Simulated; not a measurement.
# Relaxation around an Al vacancy in MgAl₂C₂

An Al vacancy in MgAl₂C₂, a crystal with space group P3̄m1: charge state +1, in a supercell of 89 atoms. The atoms were relaxed with PBEsol.

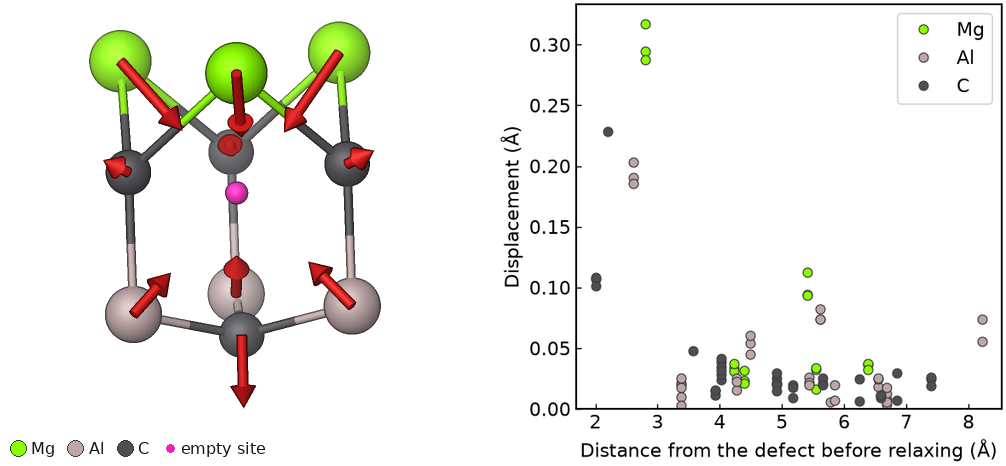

Left: the surroundings of the defect before relaxing, with arrows 5 times as long as the displacements. Right: how far each atom moves.

The nearest neighbours of the empty site are four C. Their distance from it grows from 2.05 to 2.19 Å on average. Three Al and three Mg from farther out come as near as that, 2.40–2.52 Å away. The largest displacement is 0.32 Å; beyond 5.1 Å, half the shortest distance between a defect and its periodic image, no atom moves by more than 0.12 Å.

Measured cost: 92 s on 4 threads of Arm Neoverse V2, shared host (relaxation of atoms, PBEsol, Mg18Al35C36, 89 atoms, charge +1, k-mesh 1×1×1, cutoff 420 eV).
